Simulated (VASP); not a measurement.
# Majority and minority states of LaCoPO

LaCoPO (space group P4/nmm, No. 129); a = 3.908 Å and c = 8.013 Å. An LDA+U calculation by VASP (9 × 9 × 4 k-points). An effective U acts on Co d (5 eV). Moments: Co 0.8 μB, all in one direction. Other orders can lie lower. The curves are smoothed (Gaussian, σ = 0.1 eV). Projections count the spheres around the atoms.

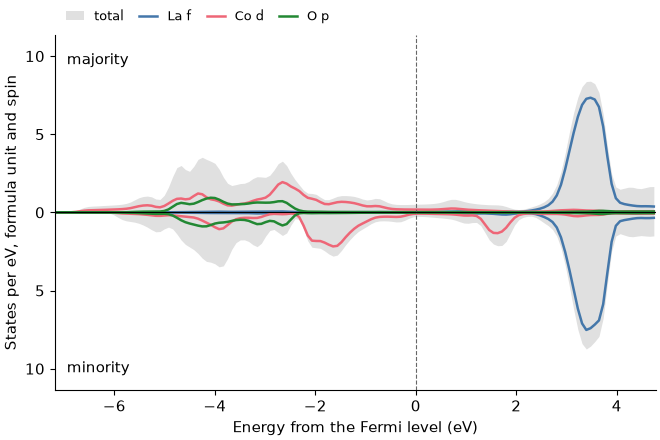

The net spin moment, the surplus of filled majority states, is 0.70 μB per formula unit. At the Fermi level the two spins have 0.52 (majority) and 0.27 (minority) states per eV and formula unit. Majority states prevail there. Another magnetic order would change the states at the Fermi level.

Run time: 4.5 min on 4 MPI ranks of AMD EPYC 7R43 (Zen 3), shared host (VASP, SCF and DOS, LDA+U, spin-polarised, LaCoPO, 8 atoms, k-mesh 9×9×4, cutoff 520 eV).
